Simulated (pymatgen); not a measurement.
# Site occupancy in a powder pattern: Sm for Nd in NdInNi

NdInNi in the hexagonal space group P6̄2m, with a = 7.572 Å and c = 3.872 Å (computed by DFT). Kinematic patterns for neutrons of 2.41 Å, with 20 % of the Nd atoms replaced at random by Sm. Each pattern is scaled to its strongest line.

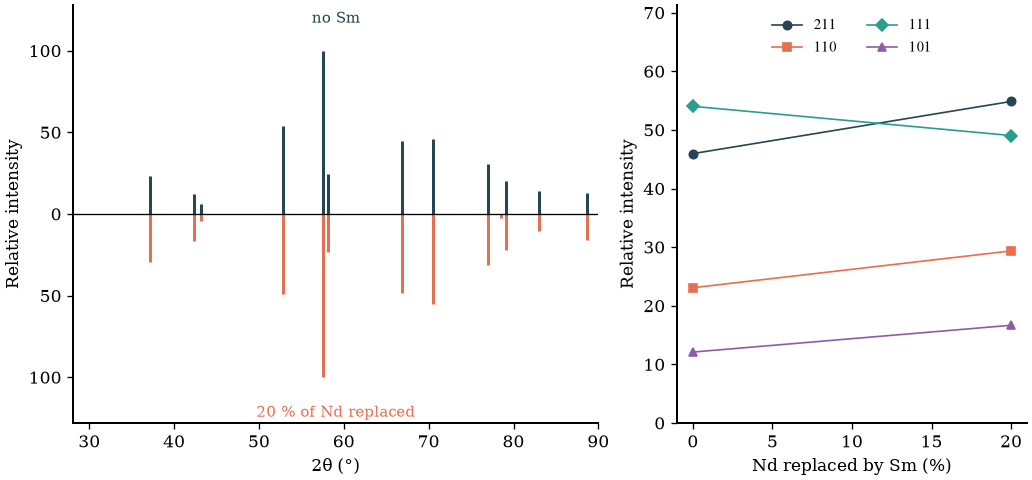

(211) at 70.51° changes most, from 46 % of the strongest line to 55 %. The cell was kept fixed, so the lines stay where they are; in a real solid solution the lattice constants would change too and shift them. The run says nothing on whether this crystal structure is the stable one.

What the underlying runs cost (pymatgen, neutron powder pattern, NdInNi): 2 runs, 2.2 to 2.3 s each, on 1 thread of Arm Neoverse N1, shared host.
